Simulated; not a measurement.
Run report: LiSi$_{2}$H$_{3}$O, single-point calculation

- system: LiSi$_{2}$H$_{3}$O
- method: RKS B3LYP-D4/def2-TZVPP

The geometry is a minimum found at another level. The geometry comes from this level: PBE0-D4/def2-TZVP.

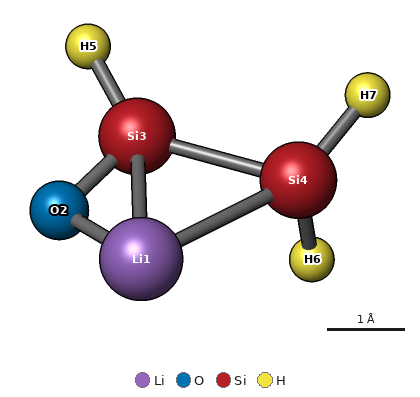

**Figure 1.** The structure (ball-and-stick view, seen at a tilt; atoms are numbered from 1 in the order of the input). Sticks mark near contacts.

## The input
```yaml
crystal:
  periodic: [false, false, false]
  atoms:
    - {symbol: Li, position_ang: [-1.973812, -0.656363, -0.478956]}
    - {symbol: O, position_ang: [-0.620944, -0.880149, -1.625871]}
    - {symbol: Si, position_ang: [0.448544, 0.007731, -0.901526]}
    - {symbol: Si, position_ang: [-0.278765, 0.370609, 1.248772]}
    - {symbol: H, position_ang: [1.475324, 0.606978, -1.823969]}
    - {symbol: H, position_ang: [0.354899, -0.898980, 1.769653]}
    - {symbol: H, position_ang: [0.594763, 1.450155, 1.811897]}
basis:
  gaussian: {orbitals: def2-TZVPP}
hamiltonian: {xc: {name: B3LYP}, dispersion: d4}
```

Hardware: 2 threads of Arm Neoverse V1, 95 GiB of memory available, shared host.

Run as:
```bash
dft run in.yaml --threads 2 --pin off --events-out ev --progress --plain --max-ram 4352MiB
```

## The program's output
```
Functional definition: B3LYP
  name "B3LYP"
  cite "Stephens, Devlin, Chabalowski & Frisch, J. Phys. Chem. 98, 11623 (1994) doi:10.1021/j100096a001"
  cite "Becke, Phys. Rev. A 38, 3098 (1988) doi:10.1103/PhysRevA.38.3098"
  cite "Lee, Yang & Parr, Phys. Rev. B 37, 785 (1988) doi:10.1103/PhysRevB.37.785"
  cite "Vosko, Wilk & Nusair, Can. J. Phys. 58, 1200 (1980) doi:10.1139/p80-159"
  parameter a0 = 0.2
  parameter ax = 0.72
  parameter ac = 0.81
  exchange = (1 - a0 - ax)*slater_x + ax*b88_x + a0*exact_x
  correlation = (1 - ac)*vwn_rpa_c + ac*lyp_c
1055 factors; their error is unknown
mean field evaluation 1: about -18050.5649 eV, gradient 7.0e1 eV
mean field evaluation 2: about -17954.6220 eV, gradient 1.9e2 eV
mean field evaluation 4: about -18058.8989 eV, gradient 1.3e1 eV
mean field evaluation 8: about -18059.4786 eV, gradient 8.3e-2 eV
mean field evaluation 16: about -18059.4990 eV, gradient 3.4e-5 eV
mean field -18059.49903117 eV, -663.6743482272 hartree, gradient 3.4e-5 eV, S^2 0.000000; 0 other end points of the search recorded, 0 dependent functions left out
reference -18059.49930929 eV, -663.6743584482 hartree; 21, 21 occupied and 155, 155 virtual orbitals, 1055 factors
Total energy: -18059.75072710 eV, -663.6835978821 hartree
```

## Results in brief

- outcome: converged
- total energy: −18059.7507 eV
- mean-field energy: −18059.4993 eV
- dispersion energy: −0.2514 eV
- SCF solution under orbital rotations: stable
- wall time: 4.1 s (CPU time 7.4 s)
- peak memory: 0.37 GiB
